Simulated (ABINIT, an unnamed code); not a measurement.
# Excitons of Ca2Si (Fm-3m): kernels and approximations, part 3 of 3

Aim: the absorption spectrum of Ca2Si (Fm-3m) with electron-hole interaction, and what each part of the kernel does.

ABINIT 10.8.3.22 (patched build) and the unnamed code; LDA and many-body steps on it, plane waves. Known limits of the many-body steps: not at the basis limit; mesh may overstate the screening; coarse k mesh; bindings not settled in the k mesh.

So far. Step 13 (Empty states on the mesh, 4×4×4 mesh, 27 bands): On this mesh the gap is 0.603 eV.

**14. Denser, shifted k mesh (4×4×4)**

This step: Bethe-Salpeter equation on LDA with a scissors shift, plane waves, norm-conserving pseudopotentials.

Contents of run.abi:

```
acell 3*1.0 Angstrom
rprim 
  -0.000000000000 3.585232820000 3.585232820000
  3.585232820000 -0.000000000000 3.585232820000
  3.585232820000 3.585232820000 -0.000000000000
ntypat 2
znucl 20 14
natom 3
typat 1 1 2
xred 
  0.750000000000 0.750000000000 0.750000000000
  0.250000000000 0.250000000000 0.250000000000
  0.000000000000 0.000000000000 0.000000000000
pp_dirpath "pseudos"
pseudos "Ca.upf, Si.upf"
ecut 30
ngkpt 4 4 4
nshiftk 1
shiftk 0.11 0.21 0.31
kptopt 3
chksymbreak 0
istwfk *1
occopt 1
irdwfk 1
optdriver 99
bs_calctype 1
mbpt_sciss 0.535 eV
bs_loband 10
nband 22
bs_exchange_term 1
bs_coulomb_term 21
bs_coupling 0
bs_algorithm 2
bs_freq_mesh 0 7 0.05 eV
zcut 0.15 eV
ecuteps 3
ecutwfn 15
inclvkb 2
mdf_epsinf 12.73
irdden 1
bs_haydock_niter 300
bs_haydock_tol -0.02 0
indata_prefix "in"
outdata_prefix "out"
tmpdata_prefix "tmp"
```

On the command line:

```
> abinit run.abi > log
```

Numbers of over 12 decimals in the logs are rounded to 6 here.

What it wrote:

```text
.Version 10.8.3.22 of ABINIT. v10.8.2 released Aug 2026.

 Symmetries : space group Fm -3 m (#225); Bravais cF (face-center cubic)
[... echo of the input left out ...]
== DATASET  1 ==================================================================
-   mpi_nproc: 1, omp_nthreads: -1 (-1 if OMP is not activated)

--- !DatasetInfo
iteration_state: {dtset: 1, }
dimensions: {natom: 3, nkpt: 64, mband: 22, nsppol: 1, nspinor: 1, nspden: 1, mpw: 1751, }
cutoff_energies: {ecut:  15.0, pawecutdg:  -1.0, }
[...]
0.0500  15.8921   0.1658  12.1500   0.0406  12.4016   0.0535
   0.1000  15.9618   0.3398  12.1695   0.0818  12.4268   0.1080
[...]
0.4000  17.4663   2.4429  12.5868   0.3785  12.9795   0.5344
   0.4500  17.8064   3.3274  12.7154   0.4455  13.1547   0.6433

== END DATASET(S) ==============================================================
================================================================================

 -outvars: echo values of variables after computation  --------
           etotal      0.0000000000E+00
            nband          22
             nkpt          64
          spgroup         225
 [... the other variables as echoed above ...]

 Calculation completed.
```

Numbers from this step:

```
direct gap of the transition levels : 1.143 eV
transitions in the window           : 1920
Coulomb term of one mesh cell       : 0.1778 eV
```

**15. Two recursion steps**

run.abi, as its differences from that of step 14:

```diff
@@ -16,6 +16,6 @@
 ecut 30
-ngkpt 4 4 4
+ngkpt 2 2 2
 nshiftk 1
-shiftk 0.11 0.21 0.31
-kptopt 3
+shiftk 0 0 0
+kptopt 1
 chksymbreak 0
@@ -28,16 +28,14 @@
 bs_loband 10
-nband 22
+nband 15
 bs_exchange_term 1
-bs_coulomb_term 21
+bs_coulomb_term 11
 bs_coupling 0
 bs_algorithm 2
-bs_freq_mesh 0 7 0.05 eV
+bs_freq_mesh 0 4 0.05 eV
 zcut 0.15 eV
-ecuteps 3
+ecuteps 3.6
 ecutwfn 15
 inclvkb 2
-mdf_epsinf 12.73
-irdden 1
-bs_haydock_niter 300
-bs_haydock_tol -0.02 0
+irdscr 1
+bs_haydock_niter 2
 indata_prefix "in"
```

On the command line:

```
> abinit run.abi > log
```

What it wrote:

```text
.Version 10.8.3.22 of ABINIT. v10.8.2 released Aug 2026.

 Symmetries : space group Fm -3 m (#225); Bravais cF (face-center cubic)
[... echo of the input left out ...]
== DATASET  1 ==================================================================
-   mpi_nproc: 1, omp_nthreads: -1 (-1 if OMP is not activated)

--- !DatasetInfo
iteration_state: {dtset: 1, }
dimensions: {natom: 3, nkpt: 3, mband: 15, nsppol: 1, nspinor: 1, nspden: 1, mpw: 1759, }
cutoff_energies: {ecut:  15.0, pawecutdg:  -1.0, }
electrons: {nelect:   2.40000000E+01, charge:   0.00000000E+00, occopt:   1.00000000E+00, tsmear:   1.00000000E-02, }

 Exciton: Calculation of dielectric properties by solving the Bethe-Salpeter equation
 in frequency domain and reciprocal space on a transitions basis set.
 Based on a program developed by L. Reining, V. Olevano, F. Sottile,
 S. Albrecht, and G. Onida. Incorporated in ABINIT by M. Giantomassi.

.Using double precision arithmetic ; gwpc =  8

[... cell and pseudopotentials left out ...]
--------------------------------------------------------------------------------

 ==== K-mesh for the wavefunctions ====
 Number of points in the irreducible wedge :     3
[... list of points left out ...]
 Together with 48 symmetry operations and time-reversal symmetry
 yields     8 points in the full Brillouin Zone.

 ==== Q-mesh for the screening function ====
 Number of points in the irreducible wedge :     3
[... list of points left out ...]
 Together with 48 symmetry operations and time-reversal symmetry
 yields     8 points in the full Brillouin Zone.

 vcoul_init : cutoff-mode = AUXILIARY_FUNCTION
 q-points for optical limit:   1
     1)      0.000010    0.000020    0.000030
 setmesh: FFT mesh size selected  =    25x   25x   25
[...]
q = (  1.245104  0.000000  0.000000) [r.l.u.]
 q = (  0.000000  1.245104  0.000000) [r.l.u.]
 q = (  0.000000  0.000000  1.245104) [r.l.u.]
 q = (  0.000000  1.078292  1.078292) [r.l.u.]
 q = (  1.078292  0.000000  1.078292) [r.l.u.]
 q = (  1.078292  1.078292  0.000000) [r.l.u.]
 Number of electrons calculated from density =   23.9930; Expected =   24.0000
 average of density, n =  0.038575
 r_s =    1.8360
 omega_plasma =   18.9456 [eV]

. Writing resonant excitonic Hamiltonian on file out_BSR; file size=   0.00 [Gb].
 Writing KS-RPA macroscopic dielectric function without local fields to file: out_RPA_NLF_MDF
 Writing GW-RPA macroscopic dielectric function without local fields to file: out_GW_NLF_MDF
 WARNING: Haydock algorithm did not converge within   2.00E-02 after 2 iterations.
 WARNING: Haydock algorithm did not converge within   2.00E-02 after 2 iterations.
 WARNING: Haydock algorithm did not converge within   2.00E-02 after 2 iterations.
 WARNING: Haydock algorithm did not converge within   2.00E-02 after 2 iterations.
 WARNING: Haydock algorithm did not converge within   2.00E-02 after 2 iterations.
 WARNING: Haydock algorithm did not converge within   2.00E-02 after 2 iterations.
 Writing EXC Macroscopic dielectric function to file: out_EXC_MDF

 Macroscopic dielectric function:
 omega [eV] <KS_RPA_nlf>  <GW_RPA_nlf>  <BSE>
   0.0000  80.9139   0.0000  47.8927   0.0000  91.4818   0.0000
   0.0500  81.2886   3.3099  47.9632   0.4588  91.2001   9.3779
   0.1000  82.4196   6.9190  48.1763   0.9288  89.6255  20.1956
[...]
0.4000  92.1365  69.7936  52.9548   4.8196  23.7371  15.9465
   0.4500  76.6657  93.4311  54.5110   5.8771  25.2551   7.3813

== END DATASET(S) ==============================================================
================================================================================

 -outvars: echo values of variables after computation  --------
           etotal      0.0000000000E+00
            nband          15
             nkpt           3
          spgroup         225
 [... the other variables as echoed above ...]

 Calculation completed.
```

The run ended normally, though the input holds a fault or crude settings.

The fault put into this input: two recursion steps.

**16. The runs together**

```tsv
run	mesh	transitions	broadening (eV)	direct gap (eV)	lowest state (eV)	binding (eV)	mesh cell's term (eV)	tallest peak (eV)	height
excitons	2×2×2	216	0.15	1.044	1.006	0.038	0.066	1.10	107
triplet (no exchange term)	2×2×2	96	0.15	1.044	0.972	0.072	0.066	-	-
beyond Tamm-Dancoff	2×2×2	96	0.15	1.044	1.010	0.034	0.066	1.10	97.7
RPA with local fields (no direct term)	2×2×2	216	0.15	1.044	-	-	-	1.10	96.8
model screening	2×2×2	216	0.15	1.044	-	-	0.356	0.85	104
denser, shifted k mesh (4×4×4)	4×4×4	1920	0.15	1.143	-	-	0.178	3.05	14.6
denser, shifted k mesh (4×4×4)	4×4×4	1920	0.15	1.143	-	-	0.178	3.05	14.6
```

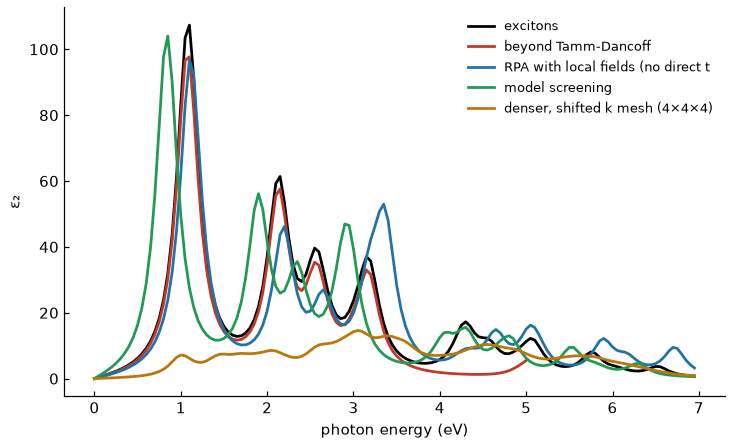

The spectra of the runs.

**17. Outcome**

```json
{
  "excitons": "lowest state 1.006 eV (not settled in the k mesh)",
  "triplet (no exchange term)": "lowest state 0.972 eV (not settled in the k mesh)",
  "beyond Tamm-Dancoff": "lowest state 1.010 eV (not settled in the k mesh)",
  "RPA with local fields (no direct term)": "tallest peak 1.1 eV",
  "model screening": "tallest peak 0.8 eV",
  "denser, shifted k mesh (4×4×4)": "tallest peak 3.0 eV"
}
```

**Reading.** On the 2×2×2 mesh the lowest exciton lies at 1.006 eV, 0.038 eV below the direct gap; one cell of the mesh carries a screened Coulomb term of 0.07 eV, so this binding is not shown settled. That state is dark or weak; the first strong one lies at 1.078 eV. Bindings below are those of the lowest state. Triplet (no exchange term), against «excitons (2×2×2)»: the lowest state moves by −0.034 eV (keys changed: nband, bs_exchange_term and bs_freq_mesh). Triplets are dark. Beyond Tamm-Dancoff, against «excitons (2×2×2)»: the lowest state stays within 0.01 eV (keys changed: nband, bs_coupling and bs_freq_mesh). RPA with local fields (no direct term), against «excitons (2×2×2)»: the tallest peak stays (keys changed: bs_coulomb_term, bs_algorithm, bs_haydock_niter and bs_haydock_tol). Model screening, against «excitons (2×2×2)»: the tallest peak goes from 1.10 eV to 0.85 eV (keys changed: bs_coulomb_term, bs_algorithm, irdscr, mdf_epsinf, irdden, bs_haydock_niter and bs_haydock_tol). Denser, shifted k mesh (4×4×4), against «model screening (2×2×2)»: the tallest peak goes from 0.85 eV to 3.05 eV (keys changed: ngkpt, shiftk, kptopt, nband, ecuteps and the band window). Denser, shifted k mesh (4×4×4), against «denser, shifted k mesh (4×4×4)»: the tallest peak stays. For «beyond Tamm-Dancoff» the program prints the energy to 0.01 eV alone, so further digits and smaller shifts mean nothing. A rigid shift treats all transitions alike. In the G0W0 table the openings from the upper filled bands to the empty bands at the same k run from +0.10 to +1.11 eV (median +1.09), where the shift is +0.54 eV, so peaks stand off by such differences. Lines within a few meV of each other can be one level split by numerical noise, or distinct levels. Screening is static and electronic alone, and only transitions inside the band window count. The 2×2×2 mesh is coarse for this cell, which bears on the long-range parts of exchange and screening.

[Paths, hosts, dates, memory and timing lines, banners, echoed tables and standing remarks are left out of the program output.]

[Logs are printed without paths, hosts, clocks, repeated set-up lines and the standing remarks that a program may print on its own settings, such as how far it seeks lower states.]

[Runs of the session that timed out or met a known fault of the program may be left out.]

[Hosts, paths, dates, database ids (printed as entryN), source tags and the programs' standing remarks are cut or masked in the printed files.]

[G0W0 gaps are taken among the corrected bands and points alone; a level outside them can change the order at an edge.]

[Where the unnamed code stands beside ABINIT at settings called matched, ABINIT's density can come from a denser mesh and the files from another edition; pairs whose starting gaps differed by over 0.03 eV were left out, so agreement reads better than it is.]
